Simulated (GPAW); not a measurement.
# Bands by layer and vacuum level of trilayer T-PtS2, part 2 of 2

Aim: the bands that angle-resolved photoemission would see on trilayer T-PtS2, and the vacuum level. Spin–orbit coupling is left out of the bands unless a step names it.

GPAW 26.7.0; DFT, PBEsol, PAW datasets of GPAW, plane waves, scalar-relativistic.

So far, gap on the k-mesh (eV): step 2 (relaxation) 0.993.

### Step 3. Bands by layer

This is the main run. States are solved along the surface zone's path and weighed by where they lie along the normal, since photoemission sees the top layers.

File run.py:

```python
import json
import numpy as np
from ase import Atoms
from ase.parallel import paropen
from gpaw import GPAW, PW, FermiDirac, Mixer, MixerDif, setup_paths

setup_paths.insert(0, '.')
atoms = Atoms(['S', 'Pt', 'S', 'S', 'Pt', 'S', 'S', 'Pt', 'S'],
              cell=[[3.5432, 0.0, 0.0], [-1.7716, 3.068501, 0.0], [0.0, 0.0, 27.365215]],
              scaled_positions=[[0.333332, 0.666664, 0.728604], [0.0, 0.0, 0.683895], [0.666668, 0.333337, 0.639776], [0.333332, 0.666663, 0.54444], [0.0, -0.0, 0.5], [0.666668, 0.333337, 0.45556], [0.333332, 0.666663, 0.360224], [-0.0, -0.0, 0.316105], [0.666668, 0.333336, 0.271396]],
              pbc=(True, True, True))
params = dict(mode=PW(420),
              xc='PBEsol',
              kpts={'size': (12, 12, 1), 'gamma': True},
              occupations=FermiDirac(0.02),
              nbands=-11,
              maxiter=200,
              txt='gs.txt',
              mixer=Mixer(0.05, 8, 80))
atoms.calc = calc = GPAW(**params)
atoms.get_potential_energy()
ef = calc.get_fermi_level()
nk, ns = len(calc.get_ibz_k_points()), calc.get_number_of_spins()
out = dict(free=atoms.get_potential_energy(force_consistent=True), ef=ef, nel=calc.get_number_of_electrons(), cell=atoms.cell[:], frac=atoms.get_scaled_positions(wrap=False),
           eig=[[calc.get_eigenvalues(k, s) for k in range(nk)] for s in range(ns)], forces=atoms.get_forces(apply_constraint=False))
out['v'] = calc.get_electrostatic_potential().mean(axis=(0, 1))
out['site_potential'] = calc.get_atomic_electrostatic_potentials()
dos = calc.dos(shift_fermi_level=False)
e = ef + np.arange(-30, 12, 0.05)
out['e'], out['dos'] = e - ef, dos.raw_dos(e, width=0.12)
kpts = [[0.333333, 0.333333, 0.0], [0.316667, 0.316667, 0.0], [0.3, 0.3, 0.0], [0.283333, 0.283333, 0.0], ..., [0.35, 0.3, 0.0]]  # list cut here
bands = calc.fixed_density(kpts=kpts, symmetry='off', txt='bands.txt', convergence={'bands': -2})
out['band_e'] = [[bands.get_eigenvalues(k, s) for k in range(len(kpts))] for s in range(ns)]
bands.write('bands.gpw', mode='all')
with paropen('out.json', 'w') as f:
    json.dump(out, f, default=lambda a: a.tolist())
```

On the command line:

```sh
gpaw-setup -f PBEsol S > setup.log
gpaw-setup -f PBEsol Pt > setup.log
OMP_NUM_THREADS=1 mpirun -n 4 gpaw python run.py > run.log
```

Numbers of over 12 decimals in the logs are rounded to 6 here.

The program printed:

```text
__  _  _
 | _ |_)|_||  |
 |__||  | ||/\| - 26.7.0

units:  Angstrom and eV
cores:  4
OpenMP: True

Versions:

Paths:

Git-hashes:

OMP_NUM_THREADS: 1

Environment variables:
  GPAW_CPUPY:          False
  GPAW_DEBUG:          False
  GPAW_MPI_BACKEND:    cgpaw
  GPAW_MPI_OPTIONS:    None
  GPAW_NO_C_EXTENSION: False
  GPAW_NO_GPU_MPI:     False
  GPAW_TRACE:          False
  GPAW_USE_GPUS:       False

Input parameters:
  mode=PW(ecut=420.0),
  kpts=MonkhorstPack(size=(12, 12, 1), gamma=True),
  maxiter=200,
  mixer=Pulay(name='pulay', nmaxold=8, beta=0.05, weight=80, sigma=0.015, g_ss=None),
  nbands=-11,
  occupations=Occupations(name='fermi-dirac', width=0.02, fixmagmom=False),
  xc=XC(name='PBEsol')

Diagonalizing LCAO Hamiltonian
Converting LCAO to pw mode

         S

       Pt   S

         S

       Pt   S

         S

       Pt
            S

Atoms  # Å, Bohr magnetons
|   | symbol |        x |        y |         z |    initial magnetic moments |
|---|--------|----------|----------|-----------|-----------------------------|
| 0 |      S | 0.000000 | 2.045659 | 19.938405 | ( 0.0000,  0.0000,  0.0000) |
| 1 |     Pt | 0.000000 | 0.000000 | 18.714934 | ( 0.0000,  0.0000,  0.0000) |
| 2 |      S | 1.771598 | 1.022845 | 17.507608 | ( 0.0000,  0.0000,  0.0000) |
| 3 |      S | 0.000002 | 2.045656 | 14.898718 | ( 0.0000,  0.0000,  0.0000) |
| 4 |     Pt | 0.000000 | 0.000000 | 13.682607 | ( 0.0000,  0.0000,  0.0000) |
| 5 |      S | 1.771598 | 1.022845 | 12.466497 | ( 0.0000,  0.0000,  0.0000) |
| 6 |      S | 0.000002 | 2.045656 |  9.857607 | ( 0.0000,  0.0000,  0.0000) |
| 7 |     Pt | 0.000000 | 0.000000 |  8.650281 | ( 0.0000,  0.0000,  0.0000) |
| 8 |      S | 1.771600 | 1.022842 |  7.426810 | ( 0.0000,  0.0000,  0.0000) |

Unit cell  # Å
| periodic |         x |        y |         z |   lengths |     angles |
|----------|-----------|----------|-----------|-----------|------------|
|      yes |  3.543200 | 0.000000 |  0.000000 |  3.543200 |  90.000000 |
|      yes | -1.771600 | 3.068501 |  0.000000 |  3.543200 |  90.000000 |
|      yes |  0.000000 | 0.000000 | 27.365215 | 27.365215 | 120.000002 |

Number of symmetries: 2
Symmetry operations  # r_c * U_cc + t_c -> r_c
|   | kind |            matrix            |
|---|------|------------------------------|
| 0 |  E   |  1, 0, 0,  0, 1, 0,  0, 0, 1 |
| 1 |  i   | -1, 0, 0,  0,-1, 0,  0, 0,-1 |

BZ-sampling:
  Number of BZ points: 144
  Number of IBZ points: 74

  Monkhorst-Pack size: [12, 12, 1]
  Monkhorst-Pack shift: [0.041667, 0.041667, 0.0]

K-points  # in reciprocal-cell coordinates
|     |                                coordinates |     weight |
|-----|--------------------------------------------|------------|
|   0 | ( -0.00000000,  -0.00000000,   0.00000000) | 0.00694444 |
|   1 | ( -0.00000000,   0.08333333,   0.00000000) | 0.01388889 |
|   2 | ( -0.00000000,   0.16666667,   0.00000000) | 0.01388889 |
|   3 | ( -0.00000000,   0.25000000,   0.00000000) | 0.01388889 |
|   4 | ( -0.00000000,   0.33333333,   0.00000000) | 0.01388889 |
|   5 | ( -0.00000000,   0.41666667,   0.00000000) | 0.01388889 |
|   6 | ( -0.00000000,   0.50000000,   0.00000000) | 0.00694444 |
|   7 | (  0.08333333,  -0.41666667,   0.00000000) | 0.01388889 |
|   8 | (  0.08333333,  -0.33333333,   0.00000000) | 0.01388889 |
|   9 | (  0.08333333,  -0.25000000,   0.00000000) | 0.01388889 |
| ... |                                            |            |
|  73 | (  0.50000000,   0.50000000,   0.00000000) | 0.00694444 |

Plane wave coefficients: 5857
Cutoff: 420.0 eV

Spin-components: 1 (collinear spins)
Bands:           53
Projectors:      48
Spin-degeneracy: 2
Datatype:        complex128

  Storage: CPU
  Wave functions: 363_020_320 bytes (90_755_080 per core)
  Projectors: 198_633_760 bytes (49_658_440 per core)

Parallelization:
  kpt:    4
  domain: 1
  band:   1

Density:
  Valence electrons: 84.0
  Components: 1
  Grid points: [ 18  18 135]
  Charge: 0.0  # |e|

Potential:
  Grid points: [ 18  18 135]

species:
  S:
    name:    Sulfur
    Z:       16.0
    valence: 6
    core:    10
    charge:  0.0  # [|e|]
    compensation charges:
      type: gauss
      rc: 0.24  # [Å]
      lmax: 2
    cutoffs:
      filter: 1.77  # [Å]
      core: 1.66  # [Å]
    projectors
    | kind |    occ | energy [eV] | rcut [Å] |
    |------|--------|-------------|----------|
    |   3s |  2.000 |     -17.192 |    0.974 |
    |   3p |  4.000 |      -6.978 |    0.979 |
    |    s |        |      10.020 |    0.974 |
    |    p |        |      20.234 |    0.979 |
    |    d |        |       0.000 |    0.900 |

    Using partial waves for S as LCAO basis

  Pt:
    name:    Platinum
    Z:       78.0
    valence: 16
    core:    62
    charge:  0.0  # [|e|]
    compensation charges:
      type: gauss
      rc: 0.41  # [Å]
      lmax: 2
    cutoffs:
      filter: 2.26  # [Å]
      core: 2.26  # [Å]
    projectors
    | kind |    occ | energy [eV] | rcut [Å] |
    |------|--------|-------------|----------|
    |   6s |  1.000 |      -5.666 |    1.307 |
    |   5p |  6.000 |     -56.073 |    1.371 |
    |   6p |  0.000 |      -0.783 |    1.371 |
    |   5d |  9.000 |      -6.179 |    1.307 |
    |    s |        |      21.545 |    1.307 |
    |    d |        |      21.032 |    1.307 |

    Using partial waves for Pt as LCAO basis

Reference energy: -1565747.968982  # eV

eigensolver:
  PPCG
  Converge bands: occupied
  niter=2

density mixing:
  Pulay-Mixer
  Linear mixing parameters: 0.05
  Old densities: 8
  Fourier metric: weight=80, sigma=0.015

occupation numbers:
  Fermi-Dirac:
    width: 0.0200  # eV

poisson solver:
  ecut: 3360.0  # eV

xc functional:
  name: PBEsol with 2 nearest neighbor stencil

Initialization done in: 3.973 s

convergence criteria:
- Maximum [total energy] change in last 3 cyles: 0.0005 eV / valence electron
- Maximum integral of absolute [dens]ity change: 0.0001 electrons / valence electron
- Maximum integral of absolute [eigenst]ate change: 4e-08 eV^2 / valence electron
maximum number of iterations: 200

SCF iterations
|iter     |     time |      energy | eigst |  dens |
|---------|----------|-------------|-------|-------|
|iter:   1|       0s |  -55.784017 | +0.44 |       |
|iter:   2|       6s |  -54.429423 | -1.03 | -1.06 |
|iter:   3|      12s |  -51.909311 | -0.95 | -1.14 |
|iter:   4|      18s |  -51.847871 | -1.84 | -1.43 |
|iter:   5|      24s |  -51.604202 | -1.89 | -1.55 |
|iter:   6|      30s |  -51.581877 | -2.84 | -1.86 |
|iter:   7|      36s |  -51.585155c| -2.88 | -2.07 |
|iter:   8|      42s |  -51.554551c| -3.07 | -1.96 |
|iter:   9|      48s |  -51.554256c| -4.13 | -2.82 |
|iter:  10|      54s |  -51.554212c| -4.66 | -2.90 |
|iter:  11|      60s |  -51.554464c| -4.80 | -3.07 |
|iter:  12|      66s |  -51.554426c| -4.93 | -3.14 |
|iter:  13|      71s |  -51.554434c| -5.91 | -3.75 |
|iter:  14|      77s |  -51.554469c| -5.75 | -3.79 |
|iter:  15|      83s |  -51.554476c| -6.37 | -4.18c|
|iter:  16|      89s |  -51.554476c| -6.83 | -4.51c|
|iter:  17|      95s |  -51.554478c| -7.03 | -4.61c|
|iter:  18|     101s |  -51.554479c| -7.38 | -4.81c|
|iter:  19|     104s |  -51.554479c| -7.65c| -4.97c|

Converged in 19 steps
SCF loop duration: 109.446 s (5.760 s/step)
Energy contributions relative to reference atoms: (reference = -1565747.968982)

Energy contributions:
  Kinetic:          -3.004498
  Coulomb:          -5.319315
  Zero:             -1.288356
  External:          0.000000
  Xc:              -41.942309
  Entropy:          -0.000000
  Spinorbit:         0.000000
  ----------------------------
  Free energy:     -51.554479
  Extrapolated:    -51.554479

dipole moment: (-18.440675, -31.940184, 0.000030)  # |e|*Ang

Fermi level: 1.873
Eigenvalues  # (at kpt = [-0.000, -0.000, 0.000])
| band index |      eig [eV] | occ [0-2] |
|------------|---------------|-----------|
|          0 |       -52.236 |     2.000 |
|        ... |               |           |
|         34 |         0.291 |     2.000 |
|         35 |         0.291 |     2.000 |
|         36 |         0.418 |     2.000 |
|         37 |         0.418 |     2.000 |
|         38 |         0.489 |     2.000 |
|         39 |         0.489 |     2.000 |
|         40 |         0.761 |     2.000 |
|         41 |         1.318 |     2.000 |
|         42 |         3.729 |     0.000 |
|         43 |         3.729 |     0.000 |
|         44 |         3.972 |     0.000 |
|         45 |         3.972 |     0.000 |
|         46 |         4.154 |     0.000 |
|         47 |         4.154 |     0.000 |
|         48 |         6.099 |     0.000 |
|         49 |         6.307 |     0.000 |
|        ... |               |           |
|         52 |         7.193 |     0.000 |

Gap: 0.804 eV
Transition (v -> c):
  (s=0, k=24, n=41, [0.17, -0.00, 0.00]) -> (s=0, k=33, n=42, [0.25, -0.25, 0.00])
Direct/indirect transitions are different
Direct gap: 1.124 eV
Transition at: (s=0, k=36, n=41, [0.25, -0.00, 0.00])

Forces  # eV/Ang
|        x |        y |        z |
|----------|----------|----------|
| -0.00000 | -0.00003 | -0.01691 |  # S    0
| -0.00002 |  0.00003 | -0.01469 |  # Pt   1
|  0.00002 |  0.00001 |  0.00325 |  # S    2
| -0.00002 | -0.00001 | -0.00863 |  # S    3
|  0.00000 |  0.00000 |  0.00000 |  # Pt   4
|  0.00002 |  0.00001 |  0.00863 |  # S    5
| -0.00002 | -0.00001 | -0.00325 |  # S    6
|  0.00002 | -0.00003 |  0.01469 |  # Pt   7
|  0.00000 |  0.00003 |  0.01691 |  # S    8

Force computation time: 0.667  # s

timing:  # [seconds]
  Total:  286.341  # ━━━━━━━━━━━━━━━━━━━━━━━━━━━━━━━━━━━━━━━━━━━━━━━━━━━━━━━━
  Init:     3.642  # ╸
  SCF:    109.446  # ━━━━━━━━━━━━━━━━━━━━━╸
  Forces:   0.667  #

Max RSS: 495.336  # MiB
```

Elapsed: 4.8 min, on 4 MPI ranks of AMD EPYC 9R45, shared host.

This step gave:

```yaml
free_energy: -51.5545 eV
fermi_energy: 1.873 eV
gap_on_the_k_mesh: 0.8044 eV
ionisation_potential_upper_face: 5.630 eV
upper_vacuum_level_less_the_lowest_empty_level_kohn_sham_affinity: 4.870 eV
ionisation_potential_lower_face: 5.630 eV
gap_on_the_path: 0.76 eV
```

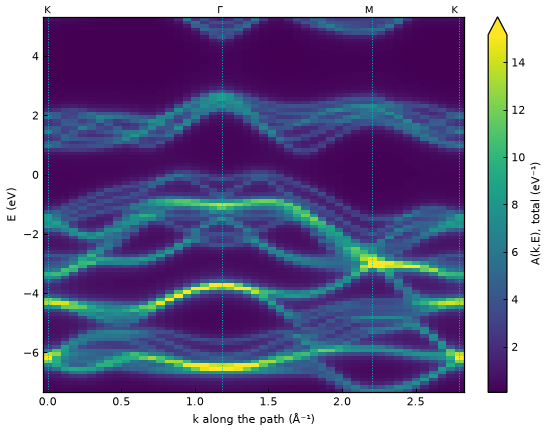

A(k,E), total over k along the path and E. Zero: valence-band maximum.

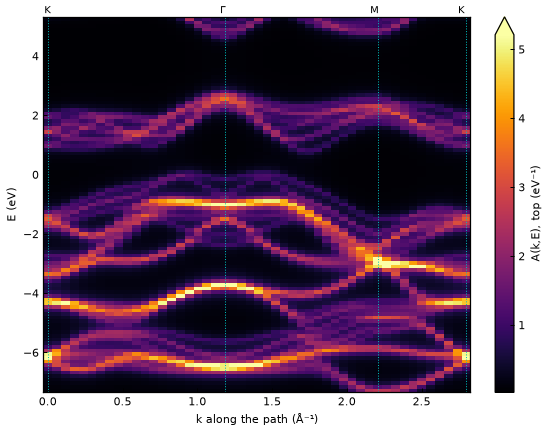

A(k,E), top over k along the path and E. Zero: valence-band maximum.

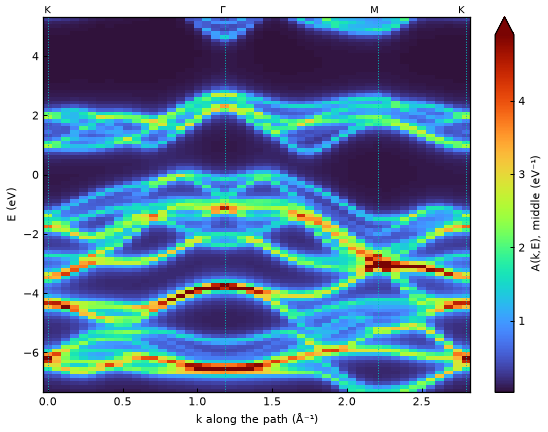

A(k,E), middle over k along the path and E. Zero: valence-band maximum.

Peaks of A(k,E) at the labelled points: for each region the eleven nearest the zero at most, each over 6 % of that point's highest, and the highest may be left out; weight and spread sum the levels within three half widths or 0.3 eV, so near peaks share levels. Peaks of the spectral function, the first 40 of 95 rows:

```csv
point,weight on,E (eV),A (1/eV),weight near the peak,rms spread of levels (eV)
K,total,-4.29,14.66,6,0.066
K,total,-3.35,9.839,5,0.156
K,total,-3.07,4.837,3,0.13
K,total,-2.75,4,1,0
K,total,-1.77,8.087,4,0.107
K,total,-1.57,9.003,6,0.165
K,total,-1.39,8.331,4,0.094
K,total,0.99,6.747,2,0
K,total,1.47,6.905,2,0
K,total,1.99,6.658,2,0
K,top,-4.27,5.403,2.014,0.056
K,top,-3.33,3.622,1.755,0.156
K,top,-3.07,2.067,1.401,0.13
K,top,-2.75,1.176,0.269,0
K,top,-1.75,2.112,1.35,0.1
K,top,-1.57,3.66,2.002,0.145
K,top,-1.39,2.887,1.574,0.093
K,top,0.99,1.938,0.56,0
K,top,1.47,3.105,0.929,0
K,top,1.99,1.784,0.521,0
K,middle,-6.23,5.667,2.988,0.135
K,middle,-4.39,4.821,1.973,0.072
K,middle,-3.43,3.665,1.432,0.063
K,middle,-2.73,1.661,0.463,0
K,middle,-1.77,3.901,1.3,0.07
K,middle,-1.37,2.557,0.851,0.073
K,middle,0.99,2.87,0.881,0
K,middle,1.47,0.695,0.142,0
K,middle,1.99,3.09,0.959,0
Γ,total,-3.75,18.62,6,0.016
Γ,total,-2.37,3.79,1,0
Γ,total,-2.03,3.989,1,0
Γ,total,-1.51,7.551,2,0
Γ,total,-1.03,13.87,6,0.082
Γ,total,-0.71,5.035,3,0.129
Γ,total,-0.15,3.612,1,0
Γ,total,2.27,7.703,4,0.121
Γ,total,2.51,8.827,6,0.174
Γ,total,2.67,8.294,4,0.091
Γ,total,4.65,3.981,2,0.104
```

The planar mean, electrostatic potential oscillates, so the rows of the table below give means over windows of 2.5 Å about each position, cut where the curve ends. Its maxima inside the range that stand out by 2 % of the span (Å: eV): 8.0: -8.83, 9.3: -9.13, 11.1: 4.24, 13.0: -9.03, 14.4: -9.03, 16.2: 4.24, 18.0: -9.13, 19.4: -8.83. Its minima: 7.5: -15.1, 8.6: -16.5, 9.8: -15.4, 12.5: -15.3, 13.7: -16.6, 14.9: -15.3, 17.5: -15.4, 18.8: -16.5, 19.9: -15.1.

From the valence-band maximum. Table of planar mean, electrostatic potential by z; means over each step:

```csv
z (Å),"planar mean, electrostatic potential (eV)"
0.0,5.63
2.5,5.63
5.0,5.49
7.5,-8.07
10.0,-6.51
12.5,-7.90
15.0,-6.78
17.5,-7.62
20.0,-6.94
22.5,5.53
25.0,5.63
```

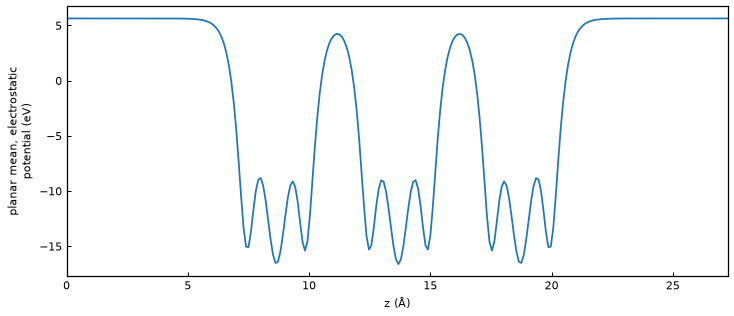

Planar mean, electrostatic potential, plotted against z.

The DOS has structure finer than the step of the table below, so its rows give means over 1 eV, whole bins alone (the curve runs from -16.4 to 4.81 eV). Peaks (eV: height): -12.9: 16.7, -6.1: 15.8, -5.4: 9.53, -4.4: 13.4, -2.9: 17.5, -1.0: 9.28, 2.0: 11.4.

DOS against E, zero at the valence-band maximum; means over each step:

```csv
E (eV),DOS (states/eV/cell)
-15,0.871
-14,2.48
-13,8.33
-12,0.320
-11,0
-10,0
-9,0
-8,0.0180
-7,4.38
-6,10.3
-5,7.50
-4,7.55
-3,8.66
-2,7.50
-1,6.98
0,1.10
1,3.56
2,8.20
3,0.238
4,0.00123
```

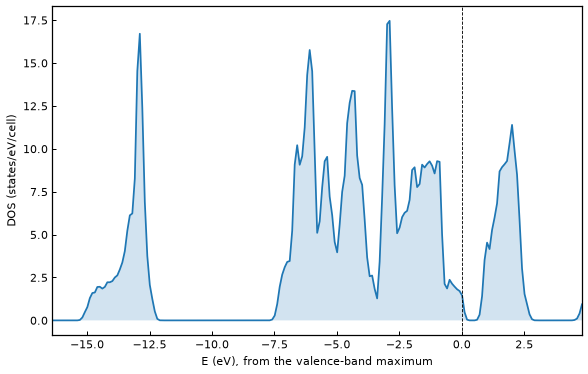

DOS, plotted against E.

Electrostatic potential energy averaged over the atom's compensation charge by atom:

```csv
atom,electrostatic potential energy averaged over the atom's compensation charge (eV)
S1,-186
Pt2,-92
S3,-186
S4,-186
Pt5,-92
S6,-186
S7,-186
Pt8,-92
S9,-186
```

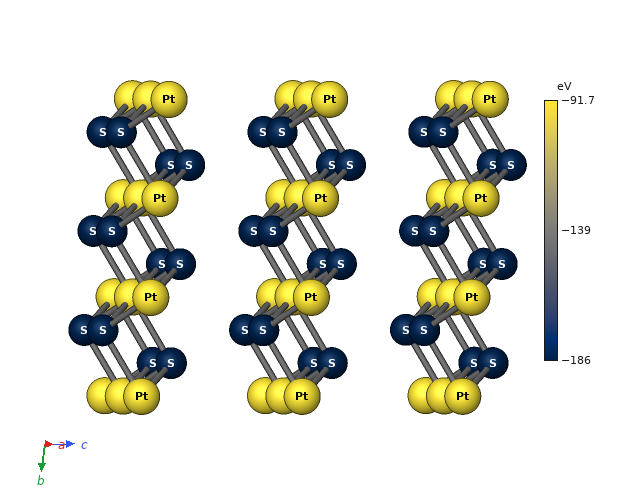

Atoms coloured by electrostatic potential energy averaged over the atom's compensation charge. 2×3×1 cells are drawn. Some periodic images of atoms are drawn too.

States with weight above 0.08 nearest the zero at K of the zone, within the window kept, -7.4 to 5.3 eV (levels that the program groups as degenerate share a row):

```csv
E (eV),"weight, total","weight, top","weight, middle"
-3.33,1.00,0.46,0.09
-3.32,1.00,0.47,0.05
-3.05,1.00,0.47,0.06
-2.73,1.00,0.27,0.46
-1.77,2.00,0.43,1.15
-1.56,2.00,0.92,0.16
-1.37,2.00,0.65,0.69
0.99,2.00,0.56,0.88
1.48,2.00,0.93,0.14
1.99,2.00,0.52,0.96
```

States with weight above 0.08 nearest the zero at Γ of the zone, within the window kept, -7.4 to 5.3 eV (levels that the program groups as degenerate share a row):

```csv
E (eV),"weight, total","weight, top","weight, middle"
-2.37,1.00,0.26,0.48
-2.03,1.00,0.24,0.51
-1.52,2.00,1.00,0.00
-1.17,2.00,0.35,1.31
-1.04,2.00,1.00,0.01
-0.97,2.00,0.66,0.68
-0.70,1.00,0.29,0.43
-0.14,1.00,0.25,0.49
2.27,2.00,0.43,1.14
2.51,2.00,0.99,0.02
```

States with weight above 0.08 nearest the zero at M of the zone, within the window kept, -7.4 to 5.3 eV (levels that the program groups as degenerate share a row):

```csv
E (eV),"weight, total","weight, top","weight, middle"
-2.45,1.00,0.46,0.08
-2.42,1.00,0.48,0.04
-1.97,1.00,0.38,0.25
-1.49,1.00,0.26,0.48
1.73,1.00,0.24,0.52
1.92,1.00,0.23,0.54
2.10,1.00,0.48,0.04
2.28,1.00,0.49,0.01
2.28,1.00,0.29,0.43
2.58,1.00,0.28,0.44
```

The largest force component on a free atom is 0.017 eV/Å, so the atoms are at rest for these settings too.

### Step 4. Summary of results

| Quantity | Value |
| --- | --- |
| ionisation potential | 5.63 eV |
| electron affinity (Kohn–Sham) | 4.87 eV |

**Reading.** The valence top of trilayer T-PtS2 lies 5.63 eV below the vacuum and the lowest empty level 4.87 eV. The gap on the path is indirect, from a point between K and Γ to a point between Γ and M. The in-plane lattice is the parent's, not this functional's own, and band edges are sensitive to such strain. Where the k-mesh misses a band edge that the path finds, ionisation potential and affinity are moved to the path's edges (step: bands). Spin–orbit coupling is left out, which matters for the heavy atoms here. The affinity uses the Kohn–Sham gap, which is too small, so the true affinity is lower and the true ionisation potential usually higher.

[Logs are printed without paths, hosts, clocks, repeated set-up lines and the standing remarks that a program may print on its own settings, such as how far it seeks lower states.]

[Hosts, paths, dates, database ids (printed as entryN), source tags and the programs' standing remarks are cut or masked in the printed files.]

[Maps of the electrostatic potential energy from the unnamed code leave out the sawtooth potential of an applied field or a dipole correction, so their vacuum need not be flat; work functions include it.]
